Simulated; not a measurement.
# LiCl: energies, forces and stress near the listed structure

How do energy, forces, pressure and gap of LiCl change under moves of single atoms, further strains and shifts, swapped elements, other functionals? Each case is one self-consistent run.

The COD entry's cell or inner coordinates are ideal or old and differ from later refinements, so a difference from it is no clean test against experiment.

Program: an electronic-structure code. Level of theory: DFT PBE, scalar-relativistic, plane waves, PAW. These are calculated values, not measurements.

2 further runs of the same task are left out: 2 set aside as unsound or not needed.

## Step 1: Starting point

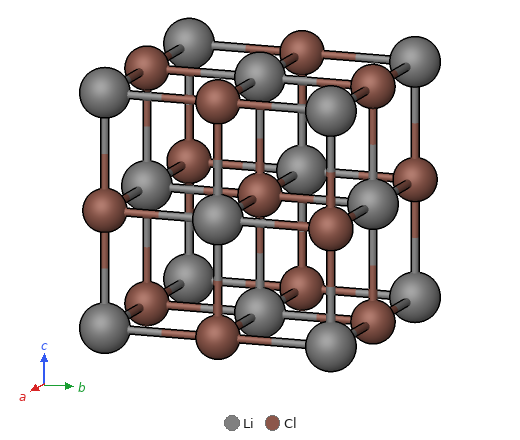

Start, viewed slightly off an axis; lithium grey, chlorine brown. Atoms on the faces are drawn again on the opposite ones. The cell drawn here is the conventional one.

Structure file:

```xyz
2
Lattice="0.0000 2.5648 2.5648 2.5648 0.0000 2.5648 2.5648 2.5648 0.0000" Properties=species:S:1:pos:R:3 pbc="T T T"
Li    0.0000    0.0000    0.0000
Cl    2.5648    2.5648    2.5648
```

The structure comes from the Crystallography Open Database.

## Step 2: One element swapped, cell strained: Li → Na, first probe

What differs from the listed cell: Na takes all sites of Li, and lengths are scaled by 1.099 as a first guess of the size; strain xx, yy, zz, yz, xz, xy = +3.9, +3.9, +3.9, +0.0, +0.0, +0.0 %.

input.yaml

```yaml
crystal:
  lattice:
    - [0.0, 2.9281294874, 2.9281294874]
    - [2.9281294874, 0.0, 2.9281294874]
    - [2.9281294874, 2.9281294874, 0.0]
  atoms:
    - { symbol: Na, position: [0.0, 0.0, 0.0] }
    - { symbol: Cl, position: [0.5, 0.5, 0.5] }
basis:
  ecutwfc: 420
kpoints:
  mp_grid: { grid: [6, 6, 6] }
hamiltonian:
  xc: pbe
scf:
  occupations: { method: gaussian, width: 0.1 }
output:
  forces: true
  stress: true
  eigenvalues: true
```

Launch:

```console
$ dft run input.yaml --threads 1 --pin off --max-ram 1331MiB --backend cpu --events-out ev --progress --plain --runs-dir out
```

Standard output, cut to the lines that bear on the results:

```text
[...]
SCF converged after 7 iterations
Free energy (F): -2569.532988 eV
[...]
E sigma→0 (E₀):  -2569.532988 eV
Fermi energy:    2.661799 eV
[...]
--- Forces (eV/Å), atoms counted from 1 ---
  atom   1  Na    -0.00000000     0.00000000     0.00000000
  atom   2  Cl     0.00000000    -0.00000000    -0.00000000
[...]
--- Stress (GPa, compression-positive) ---
       -1.625386       0.000000      -0.000000
        0.000000      -1.625386       0.000000
       -0.000000      -0.000000      -1.625386
  P = ⅓ Tr σ = -1.6254 GPa (-16.254 kbar)
--- Band table (eV; the first three rows and the last of 16) ---
  k-point 0: bands = ["-48.8430", "-20.7515", "-20.7515", "-20.7515", "-12.1216", "0.3087", "0.3087", "0.3087", "5.0125", "11.2158", "11.2158", "11.2158"]
[...]
```

Wall time 0.74 s (1 thread of an x86-64 CPU, shared host); peak memory 0.34 GiB.

## Step 3: One element swapped, cell strained: Li → Na

input.yaml, as its differences from that of step 2:

```diff
@@ -11,3 +11,3 @@
 kpoints:
-  mp_grid: { grid: [6, 6, 6] }
+  mp_grid: { grid: [8, 8, 8] }
 hamiltonian:
@@ -15,3 +15,3 @@
 scf:
-  occupations: { method: gaussian, width: 0.1 }
+  occupations: { method: gaussian, width: 0.02 }
 output:
@@ -20 +20,5 @@
   eigenvalues: true
+  write_density: true
+  write_potential: true
+  elf: true
+  volumetric_format: npy
```

Launch:

```console
$ dft run input.yaml --threads 1 --pin off --max-ram 1331MiB --backend cpu --events-out ev --progress --plain --runs-dir out
```

Standard output, cut to the lines that bear on the results:

```text
Warning: RAYON_NUM_THREADS=1 ignored (pool sized by the plan → 1); use --threads N
[...]
Pseudopotentials: kind: paw
Pseudopotential: Na, paw, valence charge 9, recommended cutoff 420 eV (normal), Na.paw
Pseudopotential: Cl, paw, valence charge 7, recommended cutoff 420 eV (normal), Cl.paw
Functional definition: PBE
[...]
Crystal: 2 atoms, lattice volume = 50.211 Å³
Basis set: ecut = 420 eV, 941 PW (Γ), exchange–correlation on 60×60×60 points (8 copies of the dense FFT grid, shifted against one another)
Bands: 12, of which v1, the nominal top of the filled ones, is band 8 counted from 1 (7 counted from 0)
Symmetry: 48 space group operations
Space group: Fm-3m (ITA 225), of the structure as read, at distance tolerance 3.7e-5 Å
k-points: 29 of 512
[...]
SCF iter   1: F=—  HF=-2569.533213 eV  |F-HF|=—  |Δ(HF+E_count)|=         —  Δρ=7.19e-4  dr2=3.75e-4  ethr=1.77e-3  ⟨swp⟩=6.0  Hψ=2031  notcnv=0
[...]
SCF iter   7: F=-2569.533000 eV  HF=-2569.533000 eV  |F-HF|=7.05e-8  |Δ(HF+E_count)|=   1.06e-7  Δρ=1.08e-5  dr2=9.45e-8  ethr=6.25e-10  ⟨swp⟩=5.4  Hψ=1835  notcnv=0
[...]
SCF converged after 7 iterations
Free energy (F): -2569.533000 eV
[...]
E sigma→0 (E₀):  -2569.533000 eV
Fermi energy:    2.660660 eV
[...]
--- Forces (eV/Å), atoms counted from 1 ---
  atom   1  Na    -0.00000000     0.00000000    -0.00000000
  atom   2  Cl     0.00000000    -0.00000000    -0.00000000
[...]
--- Stress (GPa, compression-positive) ---
       -1.625546       0.000000       0.000000
       -0.000000      -1.625546      -0.000000
       -0.000000      -0.000000      -1.625546
  P = ⅓ Tr σ = -1.6255 GPa (-16.255 kbar)
--- Band table (eV; the first three rows and the last of 29) ---
  k-point 0: bands = ["-48.8430", "-20.7514", "-20.7514", "-20.7514", "-12.1216", "0.3087", "0.3087", "0.3087", "5.0125", "11.2158", "11.2158", "11.2158"]
[...]
```

It took 1.2 s on 1 thread of an x86-64 CPU, shared host; peak memory 0.35 GiB.

Axes a, b and c in the maps are those of this run's conventional cell (a, b, c = 5.856, 5.856, 5.856 Å).

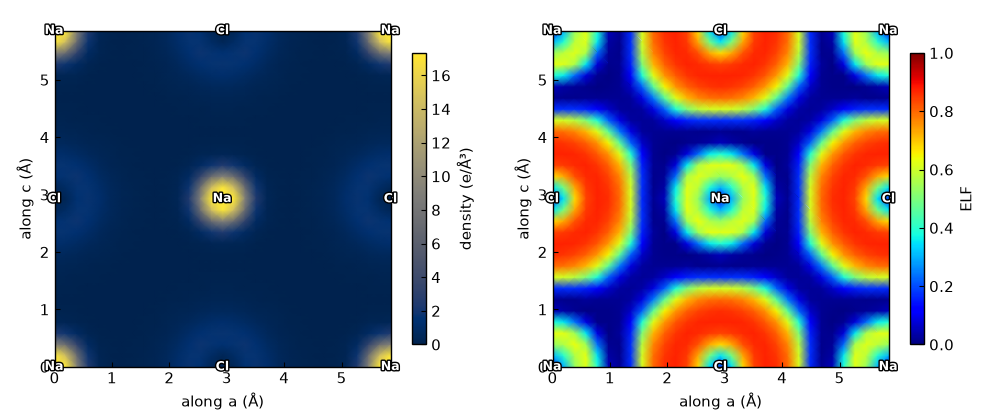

Density (left) and ELF (right) in a lattice plane of the grid's cell (edges 5.86 and 5.86 Å, at 0.000 of the third edge), which holds Na and Cl. Only atoms in the plane are labelled; the density scale stops at 17.33 e/Å³. Both are smooth fields of the valence electrons: close to the nuclei they are not physical.

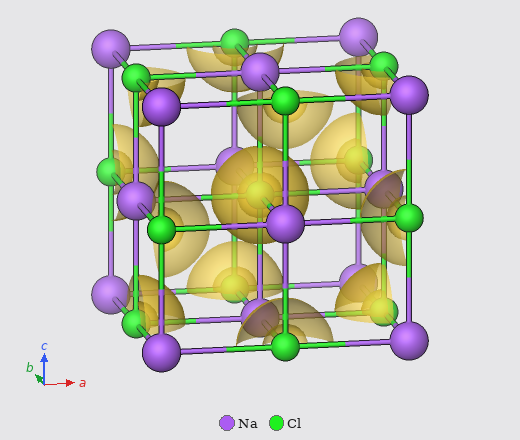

Surface of ELF = 0.81, drawn in one cell.

Maxima of ELF outside the ion cores: 0.87 in the shell around Cl, 0.8 Å from Cl.

## Step 4: A distortion of lower symmetry

The change: strain xx, yy, zz, yz, xz, xy = +3.1, +3.1, +3.1, -6.0, +6.0, -6.0 %; atoms moved by 0.06 Å root mean square, at most 0.06 Å.

input.yaml

```yaml
crystal:
  lattice:
    - [0.0, 2.4894329988, 2.4894329988]
    - [2.7972041988, -0.3077712, 2.7972041988]
    - [2.4894329988, 2.4894329988, 0.0]
  atoms:
    - { symbol: Li, position: [0.0067532666, -0.0202597998, 0.0067532666] }
    - { symbol: Cl, position: [0.4932467334, 0.5202597998, 0.4932467334] }
basis:
  ecutwfc: 420
kpoints:
  mp_grid: { grid: [8, 8, 8] }
hamiltonian:
  xc: pbe
scf:
  occupations: { method: gaussian, width: 0.02 }
output:
  forces: true
  stress: true
  eigenvalues: true
```

Launch:

```console
$ dft run input.yaml --threads 1 --pin off --max-ram 1331MiB --backend cpu --events-out ev --progress --plain --runs-dir out
```

Standard output, cut to the lines that bear on the results:

```text
Warning: RAYON_NUM_THREADS=1 ignored (pool sized by the plan → 1); use --threads N
[...]
[... 1 set-up line as earlier in the session ...]
Pseudopotential: Li, paw, valence charge 3, recommended cutoff 420 eV (normal), Li.paw
[... 2 set-up lines as earlier in the session ...]
[...]
Crystal: 2 atoms, lattice volume = 36.577 Å³
Basis set: ecut = 420 eV, 713 PW (Γ), exchange–correlation on 48×54×48 points (8 copies of the dense FFT grid, shifted against one another)
Bands: 9, of which v1, the nominal top of the filled ones, is band 5 counted from 1 (4 counted from 0)
Symmetry: 6 space group operations
Space group: R3m (ITA 160), of the structure as read, at distance tolerance 3.3e-5 Å
k-points: 65 of 512 (time reversal used)
[...]
SCF iter   1: F=—  HF=-1287.706826 eV  |F-HF|=—  |Δ(HF+E_count)|=         —  Δρ=3.44e-4  dr2=5.13e-5  ethr=1.77e-3  ⟨swp⟩=6.8  Hψ=4164  notcnv=0
[...]
SCF iter   6: F=-1287.706761 eV  HF=-1287.706761 eV  |F-HF|=2.30e-9  |Δ(HF+E_count)|=   4.47e-8  Δρ=2.88e-6  dr2=4.09e-9  ethr=1.00e-9  ⟨swp⟩=4.0  Hψ=1680  notcnv=0
[...]
SCF converged after 6 iterations
Free energy (F): -1287.706761 eV
[...]
E sigma→0 (E₀):  -1287.706761 eV
Fermi energy:    4.097214 eV
[...]
--- Forces (eV/Å), atoms counted from 1 ---
  atom   1  Li    -0.00251696     0.00251696    -0.00251696
  atom   2  Cl     0.00253208    -0.00253208     0.00253208
[...]
--- Stress (GPa, compression-positive) ---
       -1.432850       3.012484      -3.012484
        3.012484      -1.432850       3.012484
       -3.012484       3.012484      -1.432850
  P = ⅓ Tr σ = -1.4328 GPa (-14.328 kbar)
--- Band table (eV; the first three rows and the last of 65) ---
  k-point 0: bands = ["-42.6778", "-12.0493", "0.4273", "1.4891", "1.4891", "6.7053", "11.5125", "13.6528", "13.6528"]
[...]
```

Wall time 1.5 s (1 thread of an x86-64 CPU, shared host); peak memory 0.36 GiB.

## Step 5: A change within a subgroup

The change: strain xx, yy, zz, yz, xz, xy = +5.0, +5.0, +5.0, -4.0, +4.0, +4.0 %.

input.yaml

```yaml
crystal:
  lattice:
    - [0.2051808, 2.589509934, 2.589509934]
    - [2.794690734, 0.0, 2.794690734]
    - [2.794690734, 2.794690734, 0.0]
  atoms:
    - { symbol: Li, position: [0.0, 0.0, 0.0] }
    - { symbol: Cl, position: [0.5, 0.5, 0.5] }
basis:
  ecutwfc: 420
kpoints:
  mp_grid: { grid: [8, 8, 8] }
hamiltonian:
  xc: pbe
scf:
  occupations: { method: gaussian, width: 0.02 }
output:
  forces: true
  stress: true
  eigenvalues: true
  populations: true
```

Launch:

```console
$ dft run input.yaml --threads 1 --pin off --max-ram 1331MiB --backend cpu --events-out ev --progress --plain --runs-dir out
```

Standard output, cut to the lines that bear on the results:

```text
Warning: RAYON_NUM_THREADS=1 ignored (pool sized by the plan → 1); use --threads N
[...]
[... 4 set-up lines as earlier in the session ...]
[...]
Crystal: 2 atoms, lattice volume = 38.847 Å³
Basis set: ecut = 420 eV, 765 PW (Γ), exchange–correlation on 50×54×54 points (8 copies of the dense FFT grid, shifted against one another)
Bands: 9, of which v1, the nominal top of the filled ones, is band 5 counted from 1 (4 counted from 0)
Symmetry: 12 space group operations
Space group: R-3m (ITA 166), of the structure as read, at distance tolerance 3.4e-5 Å
k-points: 65 of 512
[...]
SCF iter   1: F=—  HF=-1287.742122 eV  |F-HF|=—  |Δ(HF+E_count)|=         —  Δρ=2.46e-4  dr2=2.04e-5  ethr=1.77e-3  ⟨swp⟩=6.5  Hψ=4061  notcnv=0
[...]
SCF iter   7: F=-1287.742109 eV  HF=-1287.742109 eV  |F-HF|=1.48e-8  |Δ(HF+E_count)|=   5.74e-8  Δρ=5.64e-6  dr2=2.02e-8  ethr=1.00e-9  ⟨swp⟩=4.0  Hψ=1622  notcnv=0
[...]
SCF converged after 7 iterations
Free energy (F): -1287.742109 eV
[...]
E sigma→0 (E₀):  -1287.742109 eV
Fermi energy:    3.547947 eV
[...]
--- Forces (eV/Å), atoms counted from 1 ---
  atom   1  Li     0.00000000    -0.00000000     0.00000000
  atom   2  Cl    -0.00000000     0.00000000     0.00000000
[...]
--- Stress (GPa, compression-positive) ---
       -3.026283      -1.369795      -1.369795
       -1.369795      -3.026283       1.369795
       -1.369795       1.369795      -3.026283
  P = ⅓ Tr σ = -3.0263 GPa (-30.263 kbar)
--- Band table (eV; the first three rows and the last of 65) ---
  k-point 0: bands = ["-43.2393", "-12.3467", "0.4642", "0.4642", "0.9523", "6.1436", "11.7283", "11.7283", "13.5738"]
[...]
--- Löwdin populations: 2 sites ---
  site symbol       q [e]
     0     Li      2.3112
     1     Cl      7.6318
  spilling = 0.005704 (of n_electrons = 10.000000)
```

Wall time 1.6 s (1 thread of an x86-64 CPU, shared host); peak memory 0.36 GiB.

Site by site:

| atom | Löwdin electrons |
| --- | --- |
| Li1 | 2.31 |
| Cl2 | 7.63 |

## Step 6: Variant: ecutwfc 22.0 Ry, xc pbesol

input.yaml, as its differences from that of step 5:

```diff
@@ -9,3 +9,3 @@
 basis:
-  ecutwfc: 420
+  ecutwfc: "22.0 Ry"
 kpoints:
@@ -13,3 +13,3 @@
 hamiltonian:
-  xc: pbe
+  xc: pbesol
 scf:
@@ -18,4 +18,3 @@
   forces: true
+  eigenvalues: true
   stress: true
-  eigenvalues: true
-  populations: true
```

Launch:

```console
$ dft run input.yaml --threads 1 --pin off --max-ram 1331MiB --backend cpu --events-out ev --progress --plain --runs-dir out
```

Standard output, cut to the lines that bear on the results:

```text
Warning: basis.ecutwfc = 299.325248705868 eV is below the records' recommended 420 eV, and the density's cutoff is lower with it unless basis.ecutrho_ratio is high enough to keep the records' density cutoff: compare with a run at a higher cutoff
Warning: RAYON_NUM_THREADS=1 ignored (pool sized by the plan → 1); use --threads N
[...]
[... 3 set-up lines as earlier in the session ...]
Functional definition: PBEsol
[...]
Crystal: 2 atoms, lattice volume = 38.847 Å³
Basis set: ecut = 299.325248705868 eV, 483 PW (Γ), exchange–correlation on 48×48×48 points (8 copies of the dense FFT grid, shifted against one another)
Bands: 9, of which v1, the nominal top of the filled ones, is band 5 counted from 1 (4 counted from 0)
[... 2 set-up lines as earlier in the session ...]
k-points: 65 of 512
[...]
SCF iter   1: F=—  HF=-1267.333394 eV  |F-HF|=—  |Δ(HF+E_count)|=         —  Δρ=3.35e-3  dr2=6.63e-3  ethr=1.77e-3  ⟨swp⟩=6.5  Hψ=4020  notcnv=0
[...]
SCF iter   6: F=-1267.330711 eV  HF=-1267.330711 eV  |F-HF|=1.29e-9  |Δ(HF+E_count)|=   3.74e-8  Δρ=1.95e-6  dr2=1.92e-9  ethr=1.00e-9  ⟨swp⟩=4.0  Hψ=1602  notcnv=0
[...]
SCF converged after 6 iterations
Free energy (F): -1267.330711 eV
[...]
E sigma→0 (E₀):  -1267.330711 eV
Fermi energy:    3.408860 eV
[...]
--- Forces (eV/Å), atoms counted from 1 ---
  atom   1  Li     0.00000000     0.00000000    -0.00000000
  atom   2  Cl     0.00000000     0.00000000     0.00000000
[...]
--- Stress (GPa, compression-positive) ---
       -4.187177      -1.291698      -1.291698
       -1.291698      -4.187177       1.291698
       -1.291698       1.291698      -4.187177
  P = ⅓ Tr σ = -4.1872 GPa (-41.872 kbar)
--- Band table (eV; the first three rows and the last of 65) ---
  k-point 0: bands = ["-42.6269", "-12.3854", "0.4130", "0.4130", "0.9036", "5.9141", "11.5366", "11.5366", "13.4095"]
[...]
```

Wall time 0.92 s (1 thread of an x86-64 CPU, shared host); peak memory 0.33 GiB.

| run | ending | energy change | pressure (GPa) | gap (eV) | force (eV/Å) | cycles | time |
| --- | --- | --- | --- | --- | --- | --- | --- |
| step 5 | converged | - | -3.0 | 5.19 | 0.00 | 7 | 1.6 s |
| variant | converged | not comparable | -4.2 | 5.01 | 0.00 | 6 | 0.92 s |

After a change of functional the difference of the totals has no physical meaning; the pressure goes from -3.0 to -4.2 GPa and the gap on the mesh goes from 5.19 to 5.01 eV. The cutoff changed too. The cutoff is under what these potentials recommend, as the log warns, so basis error is mixed in. Cost: 6 SCF cycles against 7, 0.92 s against 1.6 s.

## Step 7: One atom moved

The change: atom 1 (Li) moved by 0.23 Å.

input.yaml

```yaml
crystal:
  lattice:
    - [0.0, 2.56476, 2.56476]
    - [2.56476, 0.0, 2.56476]
    - [2.56476, 2.56476, 0.0]
  atoms:
    - { symbol: Li, position: [-0.0289734712, 0.0014582261, 0.0706615824] }
    - { symbol: Cl, position: [0.5, 0.5, 0.5] }
basis:
  ecutwfc: 420
kpoints:
  mp_grid: { grid: [8, 8, 8] }
hamiltonian:
  xc: pbe
scf:
  occupations: { method: gaussian, width: 0.02 }
output:
  forces: true
  stress: true
  eigenvalues: true
  populations: true
```

Launch:

```console
$ dft run input.yaml --threads 1 --pin off --max-ram 1331MiB --backend cpu --events-out ev --progress --plain --runs-dir out
```

Standard output, cut to the lines that bear on the results:

```text
Warning: RAYON_NUM_THREADS=1 ignored (pool sized by the plan → 1); use --threads N
[...]
[... 4 set-up lines as earlier in the session ...]
[...]
Crystal: 2 atoms, lattice volume = 33.742 Å³
Basis set: ecut = 420 eV, 645 PW (Γ), exchange–correlation on 50×50×50 points (8 copies of the dense FFT grid, shifted against one another)
Bands: 9, of which v1, the nominal top of the filled ones, is band 5 counted from 1 (4 counted from 0)
Symmetry: 1 space group operations
Space group: P1 (ITA 1), of the structure as read, at distance tolerance 3.2e-5 Å
k-points: 260 of 512 (time reversal used)
[...]
SCF iter   1: F=—  HF=-1287.815428 eV  |F-HF|=—  |Δ(HF+E_count)|=         —  Δρ=2.82e-4  dr2=1.98e-5  ethr=1.77e-3  ⟨swp⟩=7.3  Hψ=17179  notcnv=0
[...]
SCF iter   6: F=-1287.815343 eV  HF=-1287.815343 eV  |F-HF|=1.73e-9  |Δ(HF+E_count)|=   5.86e-9  Δρ=2.57e-6  dr2=2.69e-9  ethr=2.27e-10  ⟨swp⟩=1.8  Hψ=7021  notcnv=0
[...]
SCF converged after 6 iterations
Free energy (F): -1287.815343 eV
[...]
E sigma→0 (E₀):  -1287.815343 eV
Fermi energy:    4.865212 eV
[...]
--- Forces (eV/Å), atoms counted from 1 ---
  atom   1  Li    -0.15580744    -0.06708135     0.04018323
  atom   2  Cl     0.15579843     0.06707487    -0.04018028
[...]
--- Stress (GPa, compression-positive) ---
        1.742243      -0.051904       0.031294
       -0.051904       0.748690       0.011651
        0.031294       0.011651       0.482922
  P = ⅓ Tr σ = 0.9913 GPa (9.913 kbar)
--- Band table (eV; the first three rows and the last of 260) ---
  k-point 0: bands = ["-41.7626", "-11.7057", "1.6486", "1.6895", "1.7205", "8.0099", "13.2639", "13.3235", "13.4730"]
[...]
--- Löwdin populations: 2 sites ---
  site symbol       q [e]
     0     Li      2.3149
     1     Cl      7.6247
  spilling = 0.006036 (of n_electrons = 10.000000)
```

Wall time 6.3 s (1 thread of an x86-64 CPU, shared host); peak memory 0.43 GiB.

Site by site:

| atom | Löwdin electrons |
| --- | --- |
| Li1 | 2.31 |
| Cl2 | 7.62 |

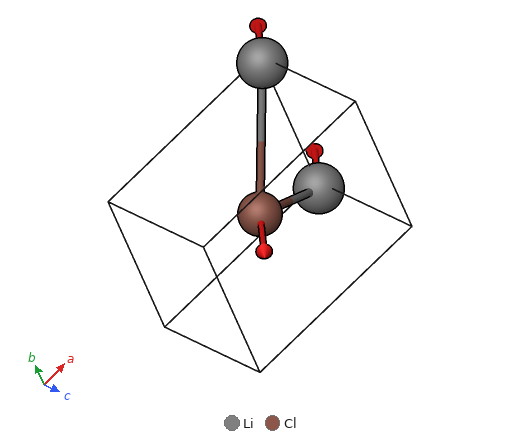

The distorted cell with the forces as red arrows; the longest stands for 0.17 eV/Å.

## Step 8: Another functional, on a distorted cell: LDA

Against the listed cell: strain xx, yy, zz, yz, xz, xy = -0.4, -0.4, -0.4, +0.0, +0.0, +0.0 %.

input.yaml

```yaml
crystal:
  lattice:
    - [0.0, 2.5556807496, 2.5556807496]
    - [2.5556807496, 0.0, 2.5556807496]
    - [2.5556807496, 2.5556807496, 0.0]
  atoms:
    - { symbol: Li, position: [0.0, 0.0, 0.0] }
    - { symbol: Cl, position: [0.5, 0.5, 0.5] }
basis:
  ecutwfc: 420
kpoints:
  mp_grid: { grid: [8, 8, 8] }
hamiltonian:
  xc: lda
scf:
  occupations: { method: gaussian, width: 0.02 }
output:
  forces: true
  stress: true
  eigenvalues: true
  populations: true
```

Launch:

```console
$ dft run input.yaml --threads 1 --pin off --max-ram 1331MiB --backend cpu --events-out ev --progress --plain --runs-dir out
```

Standard output, cut to the lines that bear on the results:

```text
Warning: RAYON_NUM_THREADS=1 ignored (pool sized by the plan → 1); use --threads N
[...]
[... 3 set-up lines as earlier in the session ...]
Functional definition: SPW92
[...]
Crystal: 2 atoms, lattice volume = 33.385 Å³
Basis set: ecut = 420 eV, 645 PW (Γ)
Bands: 9, of which v1, the nominal top of the filled ones, is band 5 counted from 1 (4 counted from 0)
[... 1 set-up line as earlier in the session ...]
Space group: Fm-3m (ITA 225), of the structure as read, at distance tolerance 3.2e-5 Å
k-points: 29 of 512
[...]
SCF iter   1: F=—  HF=-1249.456851 eV  |F-HF|=—  |Δ(HF+E_count)|=         —  Δρ=6.94e-3  dr2=1.29e-2  ethr=1.77e-3  ⟨swp⟩=5.0  Hψ=1785  notcnv=0
[...]
SCF iter   6: F=-1249.448505 eV  HF=-1249.448505 eV  |F-HF|=4.09e-12  |Δ(HF+E_count)|=  8.74e-10  Δρ=5.16e-7  dr2=2.56e-11  ethr=5.07e-11  ⟨swp⟩=1.5  Hψ=758  notcnv=0
[...]
SCF converged after 6 iterations
Free energy (F): -1249.448505 eV
[...]
E sigma→0 (E₀):  -1249.448505 eV
Fermi energy:    4.608411 eV
[...]
--- Forces (eV/Å), atoms counted from 1 ---
  atom   1  Li    -0.00000000     0.00000000     0.00000000
  atom   2  Cl     0.00000000    -0.00000000    -0.00000000
[...]
--- Stress (GPa, compression-positive) ---
       -2.954364      -0.000000       0.000000
       -0.000000      -2.954364       0.000000
       -0.000000       0.000000      -2.954364
  P = ⅓ Tr σ = -2.9544 GPa (-29.544 kbar)
--- Band table (eV; the first three rows and the last of 29) ---
  k-point 0: bands = ["-40.8361", "-11.8048", "1.5845", "1.5845", "1.5845", "7.6322", "13.1698", "13.1698", "13.1698"]
[...]
--- Löwdin populations: 2 sites ---
  site symbol       q [e]
     0     Li      2.3288
     1     Cl      7.6009
  spilling = 0.007025 (of n_electrons = 10.000000)
```

Run time: 0.9 s. Hardware: 1 thread of an x86-64 CPU, shared host; peak memory 0.33 GiB.

Per atom:

| atom | Löwdin electrons |
| --- | --- |
| Li1 | 2.33 |
| Cl2 | 7.60 |

[end of part 1 of 2]
